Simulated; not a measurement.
**InH2+ (triplet): one geometry, many settings at distance In1–H2 = 2.436 Å**

Aim: run InH2+ (triplet) at one geometry under a spread of methods and options, and see what each costs and gives.

The runs use an electronic-structure code, Gaussian basis; the settings change from run to run.

21 further runs of the same task are left out: 15 that didn't finish, 6 set aside as unsound or not needed.

### 1 What is computed

The geometry derives from a PBE0/def2-TZVP stationary point (not a proven minimum). One bond is set to the value named and the two fragments are kept rigid. No spin-orbit coupling is included. Elements past krypton take def2 core potentials.

3 atoms, charge 1, spin multiplicity 3.

Atoms are counted from 1 here; the program's logs count them from 0.

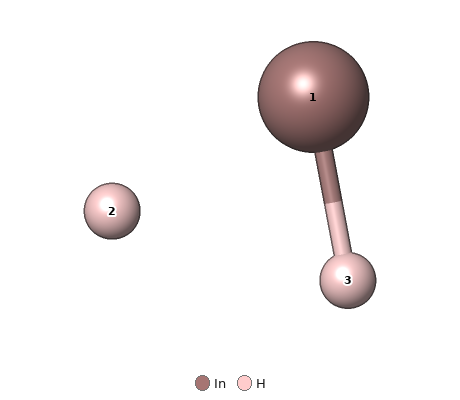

The geometry (indium brown, hydrogen pink); atoms are numbered from 1 in the order of the file.

Geometry (Å):

```xyz
3
charge 1, multiplicity 3
In    0.0000   -0.0024   -0.0309
H     0.0000    1.4140    1.9510
H     0.0000   -1.1456    1.5689
```

### 2 CASSCF(2,5)/def2-SVP

in.yaml reads:

```yaml
crystal:
  periodic: [false, false, false]
  atoms:
    - {symbol: In, position_ang: [0.000000, -0.002356, -0.030900]}
    - {symbol: H, position_ang: [0.000000, 1.414005, 1.951023]}
    - {symbol: H, position_ang: [0.000000, -1.145649, 1.568918]}
basis:
  gaussian: {orbitals: def2-SVP}
total_charge: 1
magnetization: {spin_polarized: false, initial_magnetization: 2}
correlation: {active_space: {window: {electrons: 2, orbitals: 5}}}
scf: {lower_state_search: light}
```

Command:

```console
dft run in.yaml --threads 1 --pin off --events-out ev --progress --plain --max-ram 2393MiB
```

The log of the run:

```text
Functional definition: HF
  name "HF"
  cite "Fock, Z. Phys. 61, 126 (1930) doi:10.1007/BF01340294"
  parent pbe
  exchange = exact_x
  correlation = 0
441 factors; integrals over basis functions are off by at most 5.5e-4 eV
mean field evaluation 1: about -5169.5940 eV, gradient 5.3e0 eV
mean field evaluation 2: about -5169.6119 eV, gradient 5.3e0 eV
mean field evaluation 4: about -5170.1376 eV, gradient 9.0e-1 eV
mean field evaluation 8: about -5170.1553 eV, gradient 1.6e-1 eV
mean field evaluation 16: about -5170.1620 eV, gradient 1.3e-6 eV
mean field -5170.16201794 eV, -189.9999496975 hartree, gradient 2.2e-6 eV, S^2 2.000000; 2 other end points of the search recorded, 0 dependent functions left out
reference -5170.16201794 eV, -189.9999496975 hartree; 12, 10 occupied and 24, 26 virtual orbitals, 441 factors
state -5170.16941536 eV, -190.0002215479 hartree
Total energy: -5170.16941536 eV, -190.0002215479 hartree
```

It took 0.93 s on 1 thread of Arm Neoverse V2, shared host.

From the report: 25 determinants; active occupations 1.00, 1.00, 0.00, 0.00, 0.00.

### 3 HF/def2-SVP

in.yaml, as its differences from that of step 2:

```diff
@@ -9,4 +9,4 @@
 total_charge: 1
-magnetization: {spin_polarized: false, initial_magnetization: 2}
-correlation: {active_space: {window: {electrons: 2, orbitals: 5}}}
-scf: {lower_state_search: light}
+magnetization: {spin_polarized: true, initial_magnetization: 2}
+hamiltonian: {xc: hf, pseudopotentials: {relativity: none}}
+output: {forces: true, orbitals: {seedname: orbitals}}
```

Same command.

The log of the run:

```text
Functional definition: HF
  name "HF"
  cite "Fock, Z. Phys. 61, 126 (1930) doi:10.1007/BF01340294"
  parent pbe
  exchange = exact_x
  correlation = 0
441 factors; integrals over basis functions are off by at most 5.5e-4 eV
mean field evaluation 1: about -5169.7319 eV, gradient 6.0e0 eV
mean field evaluation 2: about -5169.7491 eV, gradient 6.0e0 eV
mean field evaluation 4: about -5170.4970 eV, gradient 1.1e0 eV
mean field evaluation 8: about -5170.5279 eV, gradient 7.3e-3 eV
mean field -5170.52794165 eV, -190.0133971458 hartree, gradient 2.2e-5 eV, S^2 2.070788; 0 other end points of the search recorded, 0 dependent functions left out
the calculation of the forces begins
reference -5170.52794165 eV, -190.0133971458 hartree; 12, 10 occupied and 24, 26 virtual orbitals, 441 factors
Total energy: -5170.52794165 eV, -190.0133971458 hartree
Atom 0 at     0.000000    -0.002356    -0.030900 Å, force    -0.000000    -0.148950     0.118997 eV/Å
Atom 1 at     0.000000     1.414005     1.951023 Å, force    -0.000000     0.072545     0.050774 eV/Å
Atom 2 at     0.000000    -1.145649     1.568918 Å, force     0.000000     0.076405    -0.169771 eV/Å
Dipole moment:     0.000000     0.038693     0.081788 e Å
```

It took 0.36 s on 1 thread of Arm Neoverse V2, shared host.

From the report: ⟨S²⟩ of the determinant 2.071 (pure triplet: 2.00).

### 4 BCCD on ROHF/def2-SVP

in.yaml reads:

```yaml
crystal:
  periodic: [false, false, false]
  atoms:
    - {symbol: In, position_ang: [0.000000, -0.002356, -0.030900]}
    - {symbol: H, position_ang: [0.000000, 1.414005, 1.951023]}
    - {symbol: H, position_ang: [0.000000, -1.145649, 1.568918]}
basis:
  gaussian: {orbitals: def2-SVP}
total_charge: 1
magnetization: {spin_polarized: false, initial_magnetization: 2}
correlation: {method: bccd, electrons: outside_noble_gas, diis_vectors: 2}
scf: {lower_state_search: off}
```

Same command.

The log of the run:

```text
Functional definition: HF
  name "HF"
  cite "Fock, Z. Phys. 61, 126 (1930) doi:10.1007/BF01340294"
  parent pbe
  exchange = exact_x
  correlation = 0
these checks for a lower state are left out or cut short: stability, starts, cluster_reference, orbital_swaps, neighbouring_geometries, increment
441 factors; integrals over basis functions are off by at most 5.5e-4 eV
mean field evaluation 1: about -5169.5940 eV, gradient 5.3e0 eV
mean field evaluation 2: about -5169.6119 eV, gradient 5.3e0 eV
mean field evaluation 4: about -5170.1376 eV, gradient 9.0e-1 eV
mean field evaluation 8: about -5170.1553 eV, gradient 1.6e-1 eV
mean field evaluation 16: about -5170.1620 eV, gradient 1.3e-6 eV
mean field -5170.16201794 eV, -189.9999496975 hartree, gradient 2.2e-6 eV, S^2 2.000000; 0 other end points of the search recorded, 0 dependent functions left out
9 core orbitals not correlated: weight in the atoms' cores, before any rotation towards them, 0.997 or more for the frozen orbitals, at most 0.002 for the correlated occupied ones
reference -5170.16201794 eV, -189.9999496975 hartree; 3, 1 occupied and 24, 26 virtual orbitals, 441 factors
second order -0.83476817 eV of doubles, -0.16927203 eV of singles
cycle   1  -1.27310040 eV  change   -2.6e-1 eV  update   5.9e-2
cycle   2  -1.38578433 eV  change   -1.1e-1 eV  update   2.7e-2
cycle   3  -1.39909329 eV  change   -1.3e-2 eV  update   1.2e-2
cycle   4  -1.40688226 eV  change   -7.8e-3 eV  update   6.3e-3
cycle   5  -1.40603340 eV  change    8.5e-4 eV  update   2.3e-3
cycle   6  -1.40560742 eV  change    4.3e-4 eV  update   7.2e-4
cycle   7  -1.40528273 eV  change    3.2e-4 eV  update   3.5e-4
cycle   8  -1.40525002 eV  change    3.3e-5 eV  update   1.6e-4
cycle   9  -1.40524994 eV  change    7.8e-8 eV  update   8.7e-5
cycle  10  -1.40527963 eV  change   -3.0e-5 eV  update   4.9e-5
cycle  11  -1.40529342 eV  change   -1.4e-5 eV  update   2.4e-5
cycle  12  -1.40530365 eV  change   -1.0e-5 eV  update   1.0e-5
cycle  13  -1.40530516 eV  change   -1.5e-6 eV  update   3.8e-6
Total energy: -5171.56732309 eV, -190.0515937094 hartree
Checks for a lower state left out: stability, starts, cluster_reference, orbital_swaps, neighbouring_geometries, increment
```

Wall time 0.48 s (1 thread of Arm Neoverse V2, shared host).

From the report: correlation -1.4053 eV; largest double amplitude 0.08.

### 5 CCSD on UHF/def2-TZVP

in.yaml reads:

```yaml
crystal:
  periodic: [false, false, false]
  atoms:
    - {symbol: In, position_ang: [0.000000, -0.002356, -0.030900]}
    - {symbol: H, position_ang: [0.000000, 1.414005, 1.951023]}
    - {symbol: H, position_ang: [0.000000, -1.145649, 1.568918]}
basis:
  gaussian: {orbitals: def2-TZVP}
total_charge: 1
magnetization: {spin_polarized: true, initial_magnetization: 2}
correlation: {method: ccsd, electrons: outside_noble_gas, diis_vectors: 4}
```

Same command.

The log of the run:

```text
Functional definition: HF
  name "HF"
  cite "Fock, Z. Phys. 61, 126 (1930) doi:10.1007/BF01340294"
  parent pbe
  exchange = exact_x
  correlation = 0
587 factors; integrals over basis functions are off by at most 1.1e-3 eV
mean field evaluation 1: about -5169.7883 eV, gradient 8.3e0 eV
mean field evaluation 2: about -5169.7901 eV, gradient 8.3e0 eV
mean field evaluation 4: about -5170.6083 eV, gradient 1.8e0 eV
mean field evaluation 8: about -5170.6977 eV, gradient 4.2e-3 eV
mean field evaluation 16: about -5170.6956 eV, gradient 1.8e-1 eV
mean field -5170.69766365 eV, -190.0196343142 hartree, gradient 6.7e-6 eV, S^2 2.072878; 0 other end points of the search recorded, 0 dependent functions left out
9 core orbitals not correlated: weight in the atoms' cores, before any rotation towards them, 0.997 or more for the frozen orbitals, at most 0.002 for the correlated occupied ones
reference -5170.69766365 eV, -190.0196343142 hartree; 3, 1 occupied and 50, 52 virtual orbitals, 587 factors
second order -0.76435472 eV of doubles, -0.00000000 eV of singles
cycle   1  -0.95966721 eV  change   -2.0e-1 eV  update   5.4e-2
cycle   2  -1.12353316 eV  change   -1.6e-1 eV  update   3.1e-2
cycle   3  -1.14282894 eV  change   -1.9e-2 eV  update   1.0e-2
cycle   4  -1.15114025 eV  change   -8.3e-3 eV  update   4.1e-3
cycle   5  -1.15183389 eV  change   -6.9e-4 eV  update   2.0e-3
cycle   6  -1.15247411 eV  change   -6.4e-4 eV  update   8.7e-4
cycle   7  -1.15254009 eV  change   -6.6e-5 eV  update   3.3e-4
cycle   8  -1.15254757 eV  change   -7.5e-6 eV  update   1.4e-4
cycle   9  -1.15250929 eV  change    3.8e-5 eV  update   7.9e-5
cycle  10  -1.15248605 eV  change    2.3e-5 eV  update   4.1e-5
cycle  11  -1.15247724 eV  change    8.8e-6 eV  update   1.9e-5
cycle  12  -1.15247277 eV  change    4.5e-6 eV  update   9.5e-6
cycle  13  -1.15246752 eV  change    5.3e-6 eV  update   5.3e-6
cycle  14  -1.15246262 eV  change    4.9e-6 eV  update   3.0e-6
cycle  15  -1.15246133 eV  change    1.3e-6 eV  update   1.2e-6
Total energy: -5171.85012497 eV, -190.0619864869 hartree
```

Wall time 1.2 s (1 thread of Arm Neoverse V2, shared host).

From the report: ⟨S²⟩ of the determinant 2.073 (pure triplet: 2.00); correlation -1.1525 eV; T1 0.028; largest double amplitude 0.07.

### 6 MP2 on ROHF/def2-mTZVP

in.yaml reads:

```yaml
crystal:
  periodic: [false, false, false]
  atoms:
    - {symbol: In, position_ang: [0.000000, -0.002356, -0.030900]}
    - {symbol: H, position_ang: [0.000000, 1.414005, 1.951023]}
    - {symbol: H, position_ang: [0.000000, -1.145649, 1.568918]}
basis:
  gaussian: {orbitals: def2-mTZVP}
total_charge: 1
magnetization: {spin_polarized: false, initial_magnetization: 2}
hamiltonian: {pseudopotentials: {relativity: scalar}}
correlation: {method: mp2, electrons: valence}
```

Same command.

The log of the run:

```text
Functional definition: HF
  name "HF"
  cite "Fock, Z. Phys. 61, 126 (1930) doi:10.1007/BF01340294"
  parent pbe
  exchange = exact_x
  correlation = 0
509 factors; integrals over basis functions are off by at most 1.6e-4 eV
mean field evaluation 1: about -5169.6144 eV, gradient 5.5e0 eV
mean field evaluation 2: about -5169.6359 eV, gradient 5.5e0 eV
mean field evaluation 4: about -5170.1962 eV, gradient 9.3e-1 eV
mean field evaluation 8: about -5170.2175 eV, gradient 2.0e-1 eV
mean field evaluation 16: about -5170.2268 eV, gradient 7.9e-7 eV
mean field evaluation 32: about -5166.1512 eV, gradient 2.1e-6 eV
mean field evaluation 64: about -5166.1512 eV, gradient 3.5e-2 eV
mean field -5170.22681301 eV, -190.0023308724 hartree, gradient 2.6e-6 eV, S^2 2.000000; 5 other end points of the search recorded, 0 dependent functions left out
4 core orbitals not correlated: weight in the atoms' cores, before any rotation towards them, 1.000 or more for the frozen orbitals, at most 0.000 for the correlated occupied ones
reference -5170.22681301 eV, -190.0023308724 hartree; 8, 6 occupied and 30, 32 virtual orbitals, 509 factors
second order -2.34645048 eV of doubles, -0.17544161 eV of singles
Total energy: -5172.74870509 eV, -190.0950086972 hartree
Relativity: scalar
```

Run time: 0.78 s. Hardware: 1 thread of Arm Neoverse V2, shared host.

[end of part 1 of 2]
